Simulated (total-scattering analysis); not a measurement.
# S(Q) of amorphous CdTe

The sample is amorphous CdTe at 300 K, 600 atoms in a periodic box. The method: classical molecular dynamics, Stillinger-Weber II-VI potential (Zhou et al., Phys. Rev. B 88, 085309 (2013)). The density is 6.48 g/cm³, the mean pressure 3.0 GPa. All curves are averages over 8.4 ps. How it was made: 600 atoms placed at random at 6.23 g/cm³, melted at 2600 K for 8 ps, cooled at 50 K/ps. So fast a quench leaves no time for crystals.

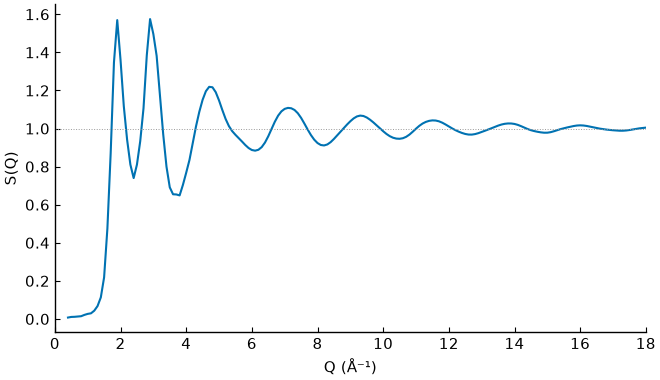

S(Q) has its highest peak at Q = 2.92 Å⁻¹, where it reaches about 1.6. The curve is the one for X-rays. An equally high peak comes before it, at 1.9 Å⁻¹. Further peaks follow at 4.7 and 7.1 Å⁻¹, lower and lower as S(Q) settles to 1. Beyond 6 Å⁻¹ the maxima of the curve follow one another every 2.26 Å⁻¹ or so. Such a ripple comes from one sharp distance of about 2π/2.26 = 2.8 Å: the nearest Cd–Te pairs, 2.83 Å apart.

Unless a measurement is named, the values are calculated.

Run time: 96 s on 1 thread of Arm Neoverse V1, shared host (LAMMPS, dynamics of 57755 steps in all, CdTe, 600 atoms).
